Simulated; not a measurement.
**Single-point calculation, with input and output: BiSb**

System: BiSb (P1, 2 atoms in the cell).
Method: DFT PBE, scalar-relativistic, plane waves, PAW, no spin polarisation.

The structure derives from a Materials Project entry. Figures and captions count atoms from 1; the log counts them from 0 in places.

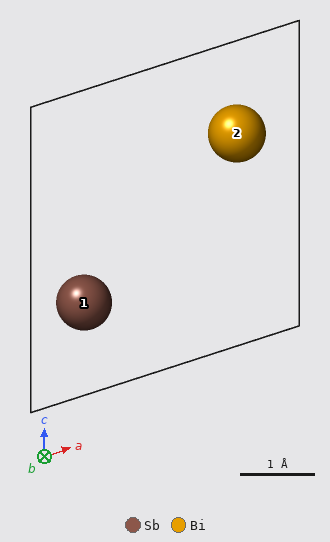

*The input geometry (ball-and-stick view of the cell of the calculation, set on other vectors, along the b axis; atoms are numbered from 1 in the order of the input).*

Near neighbours in the crystal (not all of them lie inside the picture): Sb has 3 Bi at 2.90 to 3.12 Å; Bi has 3 Sb at 2.90 to 3.12 Å.

## Input
```yaml
crystal:
  lattice:
    - [-2.226295638, 3.8560571576, 0.0]
    - [-4.452591276, 0.0, 0.0]
    - [-2.226295638, 1.2853523859, 3.97514957]
  atoms:
    - { symbol: Sb, position: [0.23196884, 0.1982805918, 0.30409348] }
    - { symbol: Bi, position: [0.76803251, 0.76803251, 0.69590247] }
basis:
  ecutwfc: 420
  fft_grid_basis: typed
kpoints:
  mp_grid: { grid: [9, 9, 10] }
hamiltonian:
  xc: pbe
  pseudopotentials: { kind: paw }
scf:
  occupations: { method: gaussian, width: 0.05 }
output:
  forces: true
  stress: true
  eigenvalues: true
  bader: true
  write_density: true
  volumetric_format: npy
```

Hardware: 1 thread of Arm Neoverse N1, 98 GiB of memory available, shared host.

Command:
```bash
dft run input.yaml --threads 1 --pin off --max-ram 2560MiB --backend cpu --events-out ev --progress --plain --runs-dir out
```

## Output
```
Engine: dft, aarch64-unknown-linux-gnu
Pseudopotentials: kind: paw
Pseudopotential: Sb, paw, valence charge 15, recommended cutoff 420 eV (normal), Sb.paw
Pseudopotential: Bi, paw, valence charge 15, recommended cutoff 420 eV (normal), Bi.paw
Functional definition: PBE
  parameter kappa = 0.804
  parameter beta = 0.06672455060314922
  exchange = pbe_x(kappa = kappa, mu = beta*pi^2/3)
  correlation = pbe_c(beta = beta)
Crystal: 2 atoms, lattice volume = 68.251 Å³
Basis set: ecut = 420 eV, 1321 PW (Γ), exchange–correlation on 60×60×64 points (8 copies of the dense FFT grid, shifted against one another)
Bands: 19, of which v1, the nominal top of the filled ones, is band 15 counted from 1 (14 counted from 0)
Symmetry: 1 space group operations
Space group: P1 (ITA 1), of the structure as read, at distance tolerance 4.1e-5 Å
k-points: 406 of 810 (time reversal used)
Non-local potential: Sb, projectors of the file, l = 0: 2, l = 1: 2, l = 2: 2, l = 3: 2
Non-local potential: Bi, projectors of the file, l = 0: 2, l = 1: 2, l = 2: 2, l = 3: 2
PAW form: soft (Blöchl's): semilocal exchange-correlation on the pseudo side does not see the compensation charge
PAW one-centre angular grid: Sb, 590 points (default); XC on 64 Gauss nodes
PAW one-centre angular grid: Bi, 590 points (default); XC on 64 Gauss nodes
Initial density: superposition of atomic densities (neutral atoms: chi_scale 0, normalization atom), corrected by the library's trained network
Initial wavefunctions: pseudopotential atomic-orbital guess
Functional: x = pbe(κ = 0.804, μ = 0.2195149727645171), c = pbe(β = 0.06672455060314922)
SCF iter   1: F=—  HF=-18881.024251 eV  |F-HF|=—  |Δ(HF+E_count)|=         —  Δρ=1.39e-3  dr2=1.51e-3  ethr=1.77e-3  ⟨swp⟩=6.4  Hψ=40498  notcnv=0
preconditioner: auto → none  [insulator: Δε(μ)=0.060 eV  Ē_g=8.631 eV  σ=0.050 eV  W_gap=0.60  n_scr=14 (ndim 8)  ℏωp=14.2 eV  f_vac=0.005  D(μ)=0.12/eV (n_scr^D=0)  ε∞_Penn≈3.7]
SCF iter   2: F=—  HF=-18881.022444 eV  |F-HF|=—  |Δ(HF+E_count)|=   1.81e-3  Δρ=6.86e-4  dr2=2.70e-4  ethr=5.02e-6  ⟨swp⟩=2.5  Hψ=17454  notcnv=0
SCF iter   3: F=—  HF=-18881.022481 eV  |F-HF|=—  |Δ(HF+E_count)|=   3.69e-5  Δρ=2.94e-4  dr2=4.16e-5  ethr=8.99e-7  ⟨swp⟩=2.1  Hψ=11983  notcnv=0
SCF iter   4: F=—  HF=-18881.022517 eV  |F-HF|=—  |Δ(HF+E_count)|=   3.57e-5  Δρ=6.63e-5  dr2=2.10e-6  ethr=1.39e-7  ⟨swp⟩=2.9  Hψ=13311  notcnv=0
SCF iter   5: F=—  HF=-18881.022517 eV  |F-HF|=—  |Δ(HF+E_count)|=   4.16e-7  Δρ=1.81e-5  dr2=2.64e-7  ethr=7.00e-9  ⟨swp⟩=2.0  Hψ=13804  notcnv=0
SCF iter   6: F=-18881.022517 eV  HF=-18881.022517 eV  |F-HF|=5.54e-9  |Δ(HF+E_count)|=   6.69e-8  Δρ=3.61e-6  dr2=7.08e-9  ethr=3.33e-10  ⟨swp⟩=6.4  Hψ=39001  notcnv=0
SCF 1 converged in 6 iterations: F = -18881.022517 eV  dr2 = 7.08e-9
  greatest PAW one-centre occupation: 0.996 electrons in one spin orbital (limit 2), on the Sb atom at site 0 (counted from 0), in its partial waves of l = 2
SCF converged after 6 iterations
Free energy (F): -18881.022517 eV
Harris-Foulkes:  -18881.022517 eV  (|F-HF|=5.54e-9)
Internal energy: -18881.022370 eV  (E = F + TS)
E sigma→0 (E₀):  -18881.022443 eV
Entropy (-TS):   -0.000148 eV (-0.074 meV/atom)
Fermi energy:    9.248370 eV
--- Per-component energies (eV) ---
  E_band       = -294.744497
  E_kinetic    = 508.752322
  E_local      = -3239.972564  (includes V_loc(G=0)·N_el)
  E_nonlocal   = 922.041233
  E_hartree    = 1267.522598
  E_xc         = -289.410553
  E_vxc        = -240.046885  (∫ρ·V_xc dr)
  E_paw        = -15238.520907  (= ΣΔE_a)
  E_vpaw       = -780.563839  (= ΣTr[D̂ρ^β])
  E_aug_tail   = -0.000433  (compensation charges beyond the density's cutoff)
  E_ewald      = -2811.434064
  E_smearing   = -0.000148  (= −TS)
  E_closure    = -0.000000  (closes the sum)
  Σ components = -18881.022517   (vs F -18881.022517, Δ=0.00e0)
--- Forces (eV/Å), atoms counted from 1 ---
  atom   1  Sb    -0.44206729     0.07272116    -0.26995085
  atom   2  Bi     0.44206633    -0.07272169     0.26994487
  max |Σ_I F_I| component: 5.98e-6 eV/Å
--- Stress (GPa, compression-positive) ---
        1.560406      -0.993104       2.087567
       -0.993104       1.122884      -0.228186
        2.087567      -0.228186       0.710297
  P = ⅓ Tr σ = 1.1312 GPa (11.312 kbar)
--- Band table (eV; the first three rows and the last of 406) ---
  k-point 0: bands = ["-19.6706", "-19.6629", "-19.6518", "-19.6422", "-19.6368", "-13.6931", "-13.6895", "-13.6809", "-13.6777", "-13.6735", "-3.4883", "3.0398", "7.4650", "7.7462", "8.1032", "11.3286", "11.6793", "12.3094", "14.7266"]
  k-point 1: bands = ["-19.6705", "-19.6628", "-19.6516", "-19.6421", "-19.6367", "-13.6937", "-13.6901", "-13.6806", "-13.6775", "-13.6732", "-3.4182", "2.7506", "7.6142", "7.7844", "8.1321", "11.2480", "11.4656", "12.0483", "14.4328"]
  k-point 2: bands = ["-19.6703", "-19.6627", "-19.6513", "-19.6417", "-19.6365", "-13.6951", "-13.6914", "-13.6798", "-13.6769", "-13.6724", "-3.2162", "2.0645", "7.7758", "8.0123", "8.2240", "10.9302", "11.0387", "11.4818", "14.2511"]
  k-point 405: bands = ["-19.6683", "-19.6606", "-19.6508", "-19.6417", "-19.6348", "-13.7027", "-13.6915", "-13.6794", "-13.6723", "-13.6697", "-1.8096", "-0.0222", "6.7758", "7.4418", "8.1156", "9.8236", "10.2734", "11.3250", "16.2181"]
--- Bader charges: 2 sites ---
  site symbol  charge [e]  shift [e]
     0     Sb     -0.2157     0.0000
     1     Bi      0.2157     0.0000
  estimated error of the sums over rays = 3.6e-4 e
```

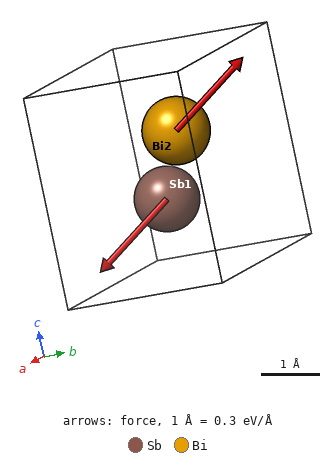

*Forces on the atoms as red arrows (ball-and-stick view of the cell of the calculation, set on other vectors, seen slightly off an axis; atoms are numbered from 1 in the order of the input).*

The largest act on Sb1 (0.52 eV/Å); Bi2 (0.52 eV/Å). The geometry is not a stationary point of this energy.

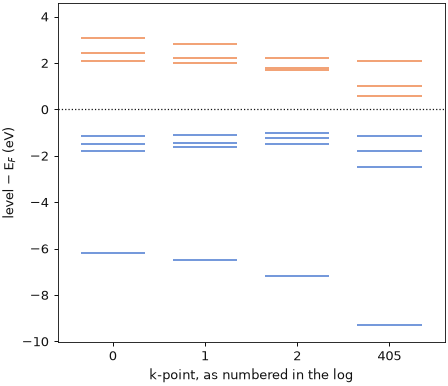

*Kohn–Sham levels near the Fermi level (dotted) at the few k-points that the log prints; levels within 0.02 eV of each other stand side by side.*

Among these points the highest filled and lowest empty levels are 1.60 eV apart; the gap on the full mesh, 0.06 eV, has an edge at a point that isn't printed.

## Summary

| quantity | value |
| --- | --- |
| outcome | converged |
| space group (tolerance 0.01 Å) | P1 (1) |
| electrons treated | 30 |
| free energy | −18881.0225 eV |
| Fermi energy | 9.248 eV |
| gap on the k-point mesh | 0.06 eV |
| pressure | 1.13 GPa |
| largest force (length of the vector) | 0.523 eV/Å |
| wall time | 1.7 min |
| peak memory | 0.73 GiB |

Spin–orbit coupling is left out, which matters for Bi.
